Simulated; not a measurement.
## Formation energy and levels of the substitutional impurity C_Mg in MgF2 (P4_2/mnm)

Wanted: the transition levels of a substitutional impurity in MgF2 (P4_2/mnm), from a cell of 72 host atoms with 1 Mg taken out and 1 C put in.

Calculated with an electronic-structure code; place-levels on PBEsol runs: charge-transition levels and formation energies with image-charge correction and potential alignment at the atomic sites; PAW set soft_1.

### Step 1. The starting structure

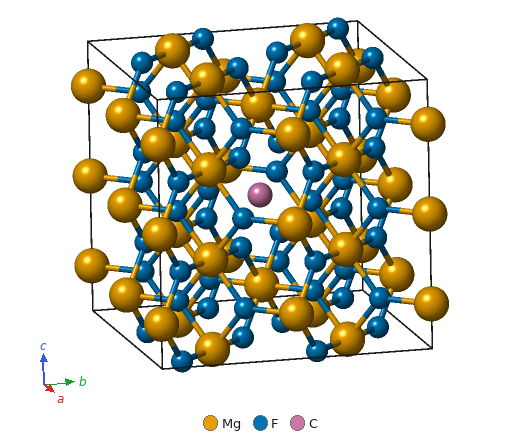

The starting structure, seen slightly off an axis (magnesium orange, fluorine blue, carbon pink). Some periodic images of atoms are drawn too.

The cell holds 72 atoms: 23 Mg, 48 F and 1 C. Cell: a = 9.279 Å, b = 9.279 Å, c = 9.191 Å, α = 90.0°, β = 90.0°, γ = 90.0°. It derives from MgF2 (space group P4_2/mnm). Nearest the centre at fractional (0.500, 0.500, 0.667): C68 at 0.00 Å, F15 at 1.99 Å, F71 at 1.99 Å, F28 at 2.00 Å, F54 at 2.00 Å, F34 at 2.00 Å, F48 at 2.00 Å, Mg62 at 3.06 Å.

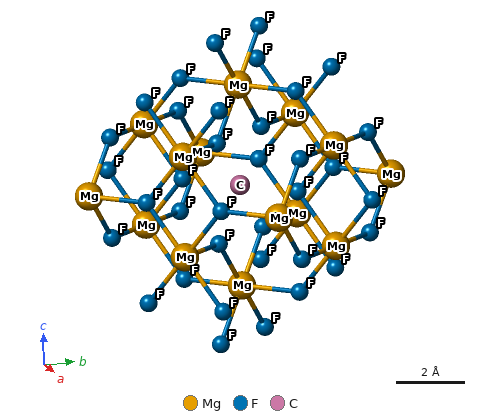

The atoms within 5 Å of the centre.

Known beforehand: the electronic dielectric constant, (2.03, 2.03, 2.06), and the static one, (5.73, 5.73, 4.84), from a response run on this crystal (DFPT, PBEsol) at that run's own cell.

The cell's shortest repeat is 9.2 Å.

### Step 2. Charge states

A transition level is the Fermi level at which two charge states cost the same, so each charge needs its own total energy, at its own relaxed structure.

Each atom starts 0.05 Å or so off its site in a random direction: a symmetric start keeps its symmetry, and would miss off-centre moves and Jahn–Teller distortions. Forces are taken at one point at (¼, ¼, ¼). The cell holds 1 electron more than the neutral one, with a uniform background that keeps it neutral on the whole. The electron count is odd, so at least one spin is unpaired; this run locks the moment at 1 μB.

The sampling was tested on the host first: at the k-points planned (1x1x1 shifted 0.25 0.25 0.25) its energy lies 0.000 eV an atom from the dense-mesh value, under the bound of 0.02 eV set for this test; that bounds the host's error, not the defect's.

One state's input; the others differ in charge, spin, start and seed, and in occupations where the table says so.

Input file qm1_M1.relax/input.yaml:

```yaml
crystal:
  lattice:
    - [9.27873723, 0.0, 0.0]
    - [0.0, 9.27873723, 0.0]
    - [0.0, 0.0, 9.19092355]
  atoms:
    - { symbol: Mg, position: [0.25, 0.25, 0.16666667] }
    - { symbol: Mg, position: [0.0, 0.0, 0.0] }
[... 4 atom lines left out ...]
    - { symbol: Mg, position: [0.25, 0.25, 0.5] }
[... 5 atom lines left out ...]
    - { symbol: Mg, position: [0.25, 0.25, 0.83333333] }
[... 1 atom line left out ...]
    - { symbol: F, position: [0.34826869, 0.34826869, 0.66666667] }
[... 9 atom lines left out ...]
    - { symbol: Mg, position: [0.25, 0.75, 0.5] }
[... 2 atom lines left out ...]
    - { symbol: F, position: [0.40173131, 0.59826869, 0.5] }
[... 4 atom lines left out ...]
    - { symbol: F, position: [0.34826869, 0.84826869, 0.66666667] }
    - { symbol: F, position: [0.40173131, 0.59826869, 0.83333333] }
    - { symbol: F, position: [0.15173131, 0.65173131, 0.66666667] }
[... 7 atom lines left out ...]
    - { symbol: Mg, position: [0.75, 0.25, 0.5] }
[... 4 atom lines left out ...]
    - { symbol: F, position: [0.59826869, 0.40173131, 0.5] }
    - { symbol: Mg, position: [0.75, 0.25, 0.83333333] }
[... 1 atom line left out ...]
    - { symbol: F, position: [0.84826869, 0.34826869, 0.66666667] }
[... 1 atom line left out ...]
    - { symbol: F, position: [0.65173131, 0.15173131, 0.66666667] }
    - { symbol: F, position: [0.59826869, 0.40173131, 0.83333333] }
[... 1 atom line left out ...]
    - { symbol: Mg, position: [0.5, 0.5, 0.0] }
[... 4 atom lines left out ...]
    - { symbol: Mg, position: [0.75, 0.75, 0.5] }
    - { symbol: Mg, position: [0.5, 0.5, 0.33333333] }
[... 4 atom lines left out ...]
    - { symbol: Mg, position: [0.75, 0.75, 0.83333333] }
    - { symbol: C, position: [0.5, 0.5, 0.66666667] }
[... 2 atom lines left out ...]
    - { symbol: F, position: [0.65173131, 0.65173131, 0.66666667] }
    - { symbol: F, position: [0.59826869, 0.90173131, 0.83333333] }
  host:
    repeats: [2, 2, 3]
    atoms:
      - { symbol: Mg, position: [0.5, 0.5, 0.5] }
      - { symbol: Mg, position: [0.0, 0.0, 0.0] }
      - { symbol: F, position: [0.69653738, 0.69653738, 0.0] }
      - { symbol: F, position: [0.80346262, 0.19653738, 0.5] }
      - { symbol: F, position: [0.30346262, 0.30346262, 0.0] }
      - { symbol: F, position: [0.19653738, 0.80346262, 0.5] }
total_charge: -1
basis:
  ecutwfc: 420
  xc_grid: 2
hamiltonian:
  xc: pbesol
  pseudopotentials: { kind: paw, paw: { folder: soft_1 }, xc_functional: pbe }
kpoints:
  mp_grid: { grid: [1, 1, 1], shift: [0.25, 0.25, 0.25] }
magnetization:
  spin_polarized: true
  initial_magnetization: 1
  spin_locking: { lock_magnetization: hard }
scf:
  occupations: { method: fixed }
  max_iter: 100
output:
  forces: true
  charged_corrections:
    epsilon: [2.03, 2.03, 2.06]
    static_epsilon: [5.73, 5.73, 4.84]
    defect_position: [0.5, 0.5, 0.666667]
relax:
  f_tol: 0.02
  max_steps: 80
  random_displacement: { amplitude: 0.05, seed: 8406 }
checkpoint:
  write: "../qm1_M1.relax.run"
  compress: false
  write_wavefunctions: true
  write_every: 100000
```

Command:

```
dft run input.yaml --threads 4 --pin off --max-ram 15073MiB --backend cpu --events-out ev --progress --plain --runs-dir out
```

Defect states can disperse in a cell of this size, so the energy is taken again at a 2×2×2 shifted mesh, on the relaxed structure.

The run of this state that the levels use, under PBEsol:

Input file qm1_M1.point/input.yaml:

```yaml
crystal:
  checkpoint: "../qm1_M1.relax.run"
  host: checkpoint
total_charge: -1
basis:
  ecutwfc: 420
  xc_grid: 2
hamiltonian:
  xc: pbesol
  pseudopotentials: { kind: paw, paw: { folder: soft_1 }, xc_functional: pbe }
kpoints:
  mp_grid: { grid: [2, 2, 2], shift: [0.5, 0.5, 0.5] }
magnetization:
  spin_polarized: true
  initial_magnetization: 1
  spin_locking: { lock_magnetization: hard }
scf:
  occupations: { method: fermi_dirac, width: 0.01 }
  max_iter: 100
output:
  forces: true
  eigenvalues: true
  charged_corrections:
    epsilon: [2.03, 2.03, 2.06]
    static_epsilon: [5.73, 5.73, 4.84]
    defect_position: [0.5, 0.5, 0.666667]
  eigenstates: { localisation: true }
  populations: true
  efg: {}
  band_densities: [{ bands: [v1, v1] }, { bands: [c1, c1] }]
  write_density: true
  write_potential: true
  volumetric_format: npy
checkpoint:
  read: "../qm1_M1.relax.run"
  write: "../qm1_M1.point.run"
  compress: false
  write_wavefunctions: false
  write_every: 100000
```

Relaxations under PBEsol at one point at (¼, ¼, ¼); times on 4 threads of Arm Neoverse V1, shared host:

```tsv
charge	moment (μB)	occupations	outcome	steps	largest displacement against the far atoms (Å)	time
−1	1	fixed	converged	17	0.76	8.3 min
0	0	fixed	converged	14	0.46	3.1 min
+1	1	fixed	converged	14	0.52	7.4 min
+2	0	fixed	not converged	-	-	79 s
+2	0	fermi-dirac	converged	18	0.93	4.6 min
+2	2	fixed	converged	13	0.58	9.3 min
```

Single points under PBEsol at a 2×2×2 shifted mesh; times on 4 threads of Arm Neoverse V1, shared host:

```tsv
charge	moment (μB)	occupations	outcome	time
−1	1	fermi-dirac	converged	3.1 min
0	0	fermi-dirac	converged	86 s
+1	1	fermi-dirac	converged	2.9 min
+2	0	fermi-dirac	converged	85 s
+2	2	fermi-dirac	converged	4.1 min
```

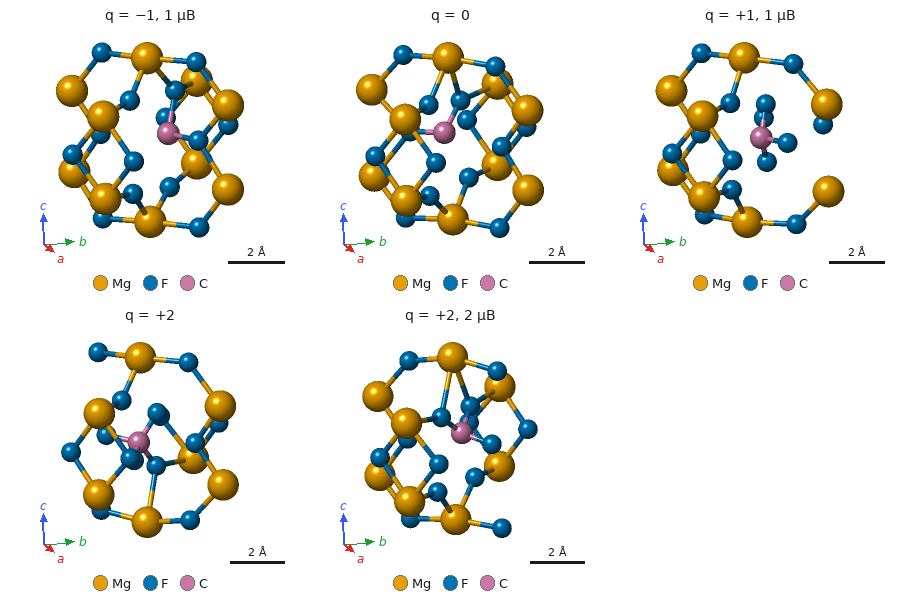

The structures near the centre after relaxation with PBEsol, by charge. Bonds to atoms that aren't drawn are left out.

Distances (Å) from C68 to the nearest atoms after relaxation with PBEsol:

```tsv
charge	moment (μB)	1.	2.	3.	4.	5.	6.
−1	1	F 1.60	F 1.65	F 2.47	F 2.58	F 2.66	F 2.77
0	0	F 1.45	F 1.45	F 1.90	F 2.39	F 2.50	F 2.57
+1	1	F 1.35	F 1.35	F 1.35	F 2.40	F 2.40	F 2.41
+2	0	F 1.30	F 1.30	F 1.35	F 1.37	F 2.66	F 2.66
+2	2	F 1.34	F 1.35	F 1.35	F 2.43	F 2.46	F 2.46
```

### Step 3. Placing the levels, PBEsol

A charged cell interacts with its images and the background, and its potential has another zero than the host's. place-levels removes the first by a point-charge model, screened by the static dielectric constant since the ions have relaxed around the charge, and the second by comparing potentials at atoms far from the defect.

The host is a run of the defect-free crystal in the same cutoffs, grids and k-points, so that basis and sampling errors cancel in part in the differences. Its band edges come from a run of the primitive cell that searches the zone for them. The host is run in a cell of 18 atoms on a matching mesh. Chemical potentials are energies per atom of Mg (hcp) and C (diamond), run with the same functional and cutoff. Carbon is taken as diamond, which semilocal functionals can put about 0.1 eV an atom over graphite.

Input file levels.point.yaml:

```yaml
host:
  run: host.point.run
  levels_from: { run: edges.point.run }
states: [qm1_M1.point.run, q0.point.run, qp1_M1.point.run, qp2.point.run, qp2_M2.point.run]
geometry_from:
  qm1_M1.point.run: qm1_M1.relax.run
  q0.point.run: q0.relax.run
  qp1_M1.point.run: qp1_M1.relax.run
  qp2.point.run: qp2.relax_smeared.run
  qp2_M2.point.run: qp2_M2.relax.run
  host.point.run: host.relax.run
chemical_potentials:
  Mg:
    energy: -1912.054729
    dataset: "<sha256 of the dataset>"
  C:
    energy: -246.668769
    dataset: "<sha256 of the dataset>"
epsilon: [2.03, 2.03, 2.06]
static_epsilon: [5.73, 5.73, 4.84]
vertical:
  - { from: qm1_M1.point.run, to: qm1_M1.point_neutral.run }
  - { from: qp1_M1.point.run, to: qp1_M1.point_neutral.run }
  - { from: qp2.point.run, to: qp2.point_neutral.run }
  - { from: qp2_M2.point.run, to: qp2_M2.point_neutral.run }
```

Command:

```
dft place-levels levels.point.yaml -- --threads 4 --pin off --max-ram 15073MiB
```

Numbers of over 12 decimals in the logs are rounded to 6 here.

The log of the run:

```text
[... repeated set-up lines and file paths are left out, and long positions are rounded to six places ...]
(+2/+1) 2.786 eV above the valence edge, 4.101 eV under the conduction edge
(+1/0) 3.153 eV above the valence edge, 3.734 eV under the conduction edge
(0/-1) 5.052 eV above the valence edge, 1.835 eV under the conduction edge
formation energy of charge +2: +6.228 eV with the Fermi level at the valence edge
formation energy of charge +1: +9.014 eV with the Fermi level at the valence edge
formation energy of charge 0: +12.168 eV with the Fermi level at the valence edge
formation energy of charge -1: +17.220 eV with the Fermi level at the valence edge
vertical -1 to 0: no energy, since no alignment is typed
  the change from vertical[0].from (qm1_M1.point.run) to vertical[0].to (qm1_M1.point_neutral.run): by its potential at epsilon [2.03, 2.03, 2.06] it stands at 0.484 0.582 0.692, with an rms radius of about 1.7 Å (0.9 0.9 1.0 Å across the planes of the cell's [...]
vertical +1 to 0: no energy, since no alignment is typed
  the change from vertical[1].from (qp1_M1.point.run) to vertical[1].to (qp1_M1.point_neutral.run): by its potential at epsilon [2.03, 2.03, 2.06] it stands at 0.498 0.540 0.667, with an rms radius of about 2.0 Å (1.1 1.2 1.1 Å across the planes of the cell's [...]
vertical +2 to 0: no energy, since no alignment is typed
  the change from vertical[2].from (qp2.point.run) to vertical[2].to (qp2.point_neutral.run): by its potential at epsilon [2.03, 2.03, 2.06] it stands at 0.414 0.493 0.472, with an rms radius of about 4.8 Å (2.5 2.7 3.1 Å across the planes of the cell's [...]
vertical +2 to 0: no energy, since no alignment is typed
  the change from vertical[3].from (qp2_M2.point.run) to vertical[3].to (qp2_M2.point_neutral.run): by its spins about the atoms it stands at 0.496 0.496 0.660, with an rms radius of about 2.8 Å (1.6 1.6 1.7 Å across the planes of the cell's vectors); [...]
  edges by pbesol of host.levels_from (edges.point.run), its mesh sampled to repeats of 27.57 Å (the valence edge +0.099 eV and the conduction edge -0.585 eV from those of the host's own run), gap 6.887 eV; the host is sampled to repeats of 26.12 Å
  the defect's cells are sampled to repeats of 26.12 Å, like sampling
  charge +2: -82763.5680 eV with its correction of +1.211 eV, at epsilon [5.73, 5.73, 4.84], aligned at sites: -0.2083 eV, mean over 37 atomic sites at or beyond 4.60 Å from the defect at [0.5000, 0.5000, 0.6667], with -0.000000 for the charge's moments and [...]
  charge +1: -82758.5769 eV with its correction of +0.237 eV, at epsilon [5.73, 5.73, 4.84], aligned at sites: -0.1695 eV, mean over 37 atomic sites at or beyond 4.60 Å from the defect at [0.5000, 0.5000, 0.6667], with +0.000000 for the charge's moments and [...]
  charge 0: +0.098 eV for its dipole among its images, +0.000 omitted
  charge -1: -82745.9613 eV with its correction of +0.523 eV, at epsilon [5.73, 5.73, 4.84], aligned at sites: -0.1159 eV, mean over 37 atomic sites at or beyond 4.60 Å from the defect at [0.5000, 0.5000, 0.6667], with -0.038998 for the charge's moments and [...]
  charge +2: states[4] (qp2_M2.point.run) stands 3.671 eV higher, with a moment of 2.00 μB against 0.00
  of states[3] (qp2.point.run): it parts from the run at its places by a charge that spreads by about 3.1 Å along one vector (1.6 Å or more is wide), by its potential at epsilon [2.03, 2.03, 2.06], taken for that of held ions (one typed too small widens it), [...]
  of states[2] (qp1_M1.point.run): its alignment with the host at atomic sites is doubtful: the mean over the far sites moves by +0.1003 eV from their farther parts to their nearer, more than 0.05 eV. [...]
  of states[1] (q0.point.run): its alignment with the host at atomic sites is doubtful: the mean over the far sites moves by +0.0793 eV from their farther parts to their nearer, more than 0.05 eV. [...]
  of states[0] (qm1_M1.point.run): its alignment with the host at atomic sites is doubtful: the mean over the far sites moves by +0.0514 eV from their farther parts to their nearer, more than 0.05 eV. [...]
  of states[4] (qp2_M2.point.run): it parts from the run at its places by a charge that spreads by about 1.7 Å along one vector (1.6 Å or more is wide), by the spins about the atoms, where the cell does not tell a trapped carrier from a band state. [...]
  of vertical[0].from (qm1_M1.point.run): its displacements don't fall off away from the defect: farther atoms stand 0.032 Å off the host's places. [...]
  of vertical[0].to (qm1_M1.point_neutral.run): its displacements don't fall off away from the defect: farther atoms stand 0.032 Å off the host's places. [...]
  of vertical[1].from (qp1_M1.point.run): its displacements don't fall off away from the defect: farther atoms stand 0.068 Å off the host's places. [...]
  of vertical[1].to (qp1_M1.point_neutral.run): its displacements don't fall off away from the defect: farther atoms stand 0.068 Å off the host's places. [...]
  of vertical[2].from (qp2.point.run): its displacements don't fall off away from the defect: farther atoms stand 0.063 Å off the host's places. [...]
  of vertical[2].to (qp2.point_neutral.run): its displacements don't fall off away from the defect: farther atoms stand 0.063 Å off the host's places. [...]
  of vertical[3].from (qp2_M2.point.run): its displacements don't fall off away from the defect: farther atoms stand 0.032 Å off the host's places. [...]
  of vertical[3].to (qp2_M2.point_neutral.run): its displacements don't fall off away from the defect: farther atoms stand 0.032 Å off the host's places. [...]
```

Run time: 0.66 s. Hardware: 4 threads of Arm Neoverse V1, shared host.

Levels between the charges placed, in eV above the valence top:

```tsv
	gap (eV)	(+2/+1)	(+1/0)	(0/−1)
PBEsol	6.89	2.79	3.15	5.05
```

Corrections by state:

```tsv
charge	moment (μB)	image terms and alignment (eV)	band filling (eV)	ε used	over the lowest of its charge, as the program ranks them, band filling apart (eV)
+2	0.0	1.211	-	principal values (4.84, 5.73, 5.73)	0.000
+1	1.0	0.237	-	principal values (4.84, 5.73, 5.73)	0.000
0	0.0	0.098	-	-	0.000
−1	1.0	0.523	-	principal values (4.84, 5.73, 5.73)	0.000
+2	2.0	1.045	-	principal values (4.84, 5.73, 5.73)	3.671
```

The charged structures listed were also run neutral, and place-levels reads from each pair, by the potential or the spins, how wide the charge is by which they differ; that can be the carrier of either run.

```tsv
charge	rms radius (Å)	spread where it is widest against the cell (Å)	wide from (Å)	reading
+2	4.8	3.11	1.59	wide
+1	2.0	1.23	1.61	narrow
−1	1.7	1.03	1.59	narrow
```

The neutral runs of these pairs need not share the spin of the lowest neutral state, and very wide values only mean spread over the cell.

From the program's caveats on the states, each cut to its opening words:

- charge +2: it parts from the run at its places by a charge that spreads by about 3.1 Å along one vector (1.6 Å or more is wide), by its potential at epsilon [2.03, 2.03, [...]
- charge +2: its alignment with the host at atomic sites is doubtful: the mean over the far sites moves by +0.1396 eV from their farther parts to their nearer, more than [...]
- charge +2: the far atoms show a dipole or second moment of the defect's charge, for which the correction takes or leaves out 0.158 eV: further moments aren't read, and [...]
- charge +2: its displacements don't fall off away from the defect: farther atoms stand 0.063 Å off the host's places
- charge +1 (1 μB): its alignment with the host at atomic sites is doubtful: the mean over the far sites moves by +0.1003 eV from their farther parts to their nearer, more than [...]
- charge +1 (1 μB): the far atoms show a dipole or second moment of the defect's charge, for which the correction takes or leaves out 0.242 eV: further moments aren't read, and [...]
- charge +1 (1 μB): its displacements don't fall off away from the defect: farther atoms stand 0.068 Å off the host's places
- charge +1 (1 μB), −1 (1 μB): flagged: stability check not made
- charge 0: its alignment with the host at atomic sites is doubtful: the mean over the far sites moves by +0.0793 eV from their farther parts to their nearer, more than [...]
- charge 0: the far atoms show a dipole or second moment of the defect's charge, for which the correction takes or leaves out 0.098 eV: further moments aren't read, and [...]
- charge 0: its displacements don't fall off away from the defect: farther atoms stand 0.039 Å off the host's places
- charge −1 (1 μB): its alignment with the host at atomic sites is doubtful: the mean over the far sites moves by +0.0514 eV from their farther parts to their nearer, more than [...]
- charge −1 (1 μB), +2 (2 μB): its displacements don't fall off away from the defect: farther atoms stand 0.032 Å off the host's places
- charge +2 (2 μB): it parts from the run at its places by a charge that spreads by about 1.7 Å along one vector (1.6 Å or more is wide), by the spins about the atoms, where the [...]

The host's formation energy from the elements is -3.531 eV per atom; it sets how far the chemical potentials can move.

Limit set by the element alone; other compounds of these elements are not counted. Chemical potentials from the elements' reference states: F 0.00 eV, Mg -10.59 eV, C 0.00 eV. Formation energy by charge state (F-rich; gap 6.89 eV):

```tsv
charge	at valence top (eV)	at conduction bottom (eV)	correction included (eV)
+2	-4.36	9.41	1.21
+1	-1.58	5.31	0.24
0	1.57	1.57	0.10
−1	6.63	-0.26	0.52
```

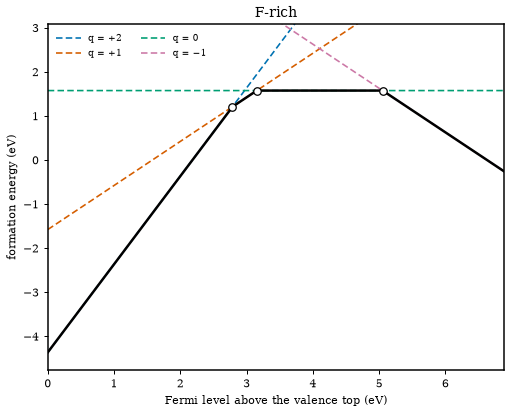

Formation energy against Fermi level; the thick line follows the lowest charge state and circles mark the transition levels.

Limit set by the element alone; other compounds of these elements are not counted. Chemical potentials from the elements' reference states: Mg 0.00 eV, F -5.30 eV, C 0.00 eV. Formation energies (Mg-rich), with the Fermi level at the valence top and at the conduction bottom (gap 6.89 eV):

```tsv
charge	at valence top (eV)	at conduction bottom (eV)	correction included (eV)
+2	6.23	20.00	1.21
+1	9.01	15.90	0.24
0	12.17	12.17	0.10
−1	17.22	10.33	0.52
```

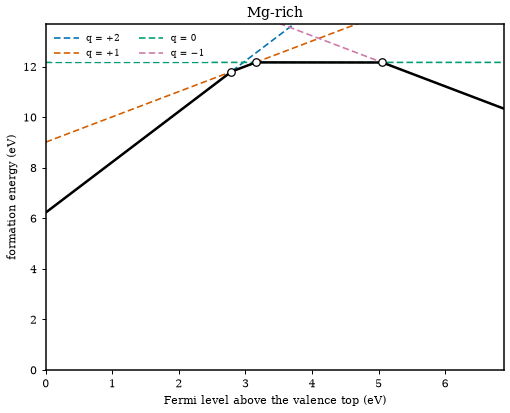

Formation energy against Fermi level; the thick line follows the lowest charge state and circles mark the transition levels.

### Step 4. Outcome

| Property | Result |
| --- | --- |
| gap of the host | 6.89 eV (PBEsol) |
| level (plus 2/plus 1) | 2.79 eV above the valence top |
| level (plus 1/0) | 3.15 eV above the valence top |
| level (0/minus 1) | 5.05 eV above the valence top |
| lowest of the charges placed, just above the valence top (0.02 eV) | +2 |
| lowest of the charges placed, just below the conduction bottom (0.02 eV) | −1 |
| lowest formation energy at mid-gap of the charges run, F-rich | 1.57 eV |
| lowest formation energy at mid-gap of the charges run, Mg-rich | 12.17 eV |

What this shows: Of the charges placed (−1, 0, +1 and +2), the lowest changes at 2.79 eV (+2/+1), 3.15 eV (+1/0) and 5.05 eV (0/−1) above the valence top, in a gap of 6.89 eV. Charges above +2 and below −1 were not placed, so these runs say nothing of levels that involve them. States placed: +2 at 0 μB and 2 μB; +1 at 1 μB; 0 at 0 μB; −1 at 1 μB. Other spin states or structures, where not listed, weren't placed. C is taken at its element; compounds, which aren't counted here, bound the chemical potentials and would shift these formation energies. The program doubts the alignment of potentials for at least one state, a sign that the cell is small. What this leaves open: PBEsol makes the gap too small and tends to spread out bound carriers; where a gas molecule sets a chemical potential or the host's formation energy, its binding is uncorrected.

[Logs are printed without paths, hosts, clocks, repeated set-up lines and the standing remarks that a program may print on its own settings, such as how far it seeks lower states.]

[Hosts, paths, dates, database ids (printed as entryN), source tags and the programs' standing remarks are cut or masked in the printed files.]

[Where a table of states has a column of steps, it counts the stored structures, which are thinned; the runs took as many ionic steps or more.]

[A defect's name tells the site on which it was built; relaxed atoms can leave that site.]

[For some hosts the program warned that the k-mesh of the response run may be too coarse for force constants and the static dielectric constant; such warnings are not shown here.]
